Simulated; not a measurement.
## Single-point calculation, with input and output: CH₆S₂Si₂

- system: CH₆S₂Si₂, multiplicity 9, SMILES C[SiH]1[SiH2]SS1
- method: UKS B3LYP/def2-SVPD

Some settings of this run were made unusual or wrong on purpose. The geometry comes from this level: PBE0-D4/def2-TZVP.

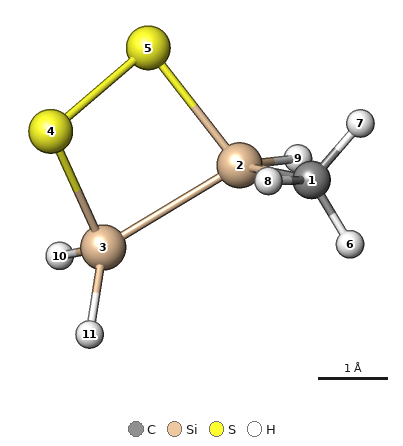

**Figure 1.** The structure (ball-and-stick view, seen at a tilt; atoms are numbered from 1 in the order of the input).

## Input
```yaml
crystal:
  periodic: [false, false, false]
  atoms:
    - {symbol: C, position_ang: [-1.680125, -0.355368, 0.506278]}
    - {symbol: Si, position_ang: [0.048292, 0.295537, 0.761833]}
    - {symbol: Si, position_ang: [1.621441, -0.425234, -0.782305]}
    - {symbol: S, position_ang: [0.870502, 1.217184, -1.974825]}
    - {symbol: S, position_ang: [0.381618, 2.222174, -0.181029]}
    - {symbol: H, position_ang: [-1.765751, -1.375835, 0.889557]}
    - {symbol: H, position_ang: [-2.402746, 0.272690, 1.032337]}
    - {symbol: H, position_ang: [-1.929755, -0.358306, -0.556336]}
    - {symbol: H, position_ang: [0.373813, 0.378935, 2.212331]}
    - {symbol: H, position_ang: [3.034296, -0.215455, -0.366826]}
    - {symbol: H, position_ang: [1.513812, -1.713222, -1.520515]}
basis:
  gaussian: {orbitals: def2-SVPD}
magnetization: {spin_polarized: true, initial_magnetization: 8}
hamiltonian: {xc: {name: B3LYP}}
accuracy: high
```

Hardware: 4 threads of Arm Neoverse V2, 23 GiB of memory available, shared host.

Launched with:
```bash
dft run in.yaml --threads 4 --pin off --events-out ev --progress --plain --max-ram 10444MiB
```

## The program's output
```
Functional definition: B3LYP
  name "B3LYP"
  cite "Stephens, Devlin, Chabalowski & Frisch, J. Phys. Chem. 98, 11623 (1994) doi:10.1021/j100096a001"
  cite "Becke, Phys. Rev. A 38, 3098 (1988) doi:10.1103/PhysRevA.38.3098"
  cite "Lee, Yang & Parr, Phys. Rev. B 37, 785 (1988) doi:10.1103/PhysRevB.37.785"
  cite "Vosko, Wilk & Nusair, Can. J. Phys. 58, 1200 (1980) doi:10.1139/p80-159"
  parameter a0 = 0.2
  parameter ax = 0.72
  parameter ac = 0.81
  exchange = (1 - a0 - ax)*slater_x + ax*b88_x + a0*exact_x
  correlation = (1 - ac)*vwn_rpa_c + ac*lyp_c
3239 factors; integrals over basis functions are off by at most 3.9e-9 eV
mean field evaluation 1: about -38521.3737 eV, gradient 3.9e1 eV
mean field evaluation 2: about -38417.8241 eV, gradient 1.0e2 eV
mean field evaluation 4: about -38524.9389 eV, gradient 2.6e1 eV
mean field evaluation 8: about -38530.7431 eV, gradient 9.1e-1 eV
mean field evaluation 16: about -38531.0843 eV, gradient 6.6e-2 eV
mean field evaluation 32: about -38531.0847 eV, gradient 5.0e-4 eV
mean field evaluation 64: about -38530.9913 eV, gradient 4.2e-1 eV
mean field evaluation 96: about -38530.9038 eV, gradient 3.5e-1 eV
mean field -38531.08471046 eV, -1415.9912458023 hartree, gradient 9.9e-8 eV, S^2 20.008531; 10 other end points of the search recorded, 0 dependent functions left out
reference -38531.08475708 eV, -1415.9912475152 hartree; 40, 32 occupied and 130, 138 virtual orbitals, 3239 factors
Total energy: -38531.08475708 eV, -1415.9912475152 hartree
```

## Outcome

- outcome: converged
- total energy: −38531.0848 eV
- ⟨S²⟩: 20.009
- SCF solution under orbital rotations: stable
- wall time: 47 s (CPU time 3 min)
- peak memory: 1.3 GiB

A setting was made wrong on purpose: spin. The program still converged, but the numbers can't be taken as results for the intended system.
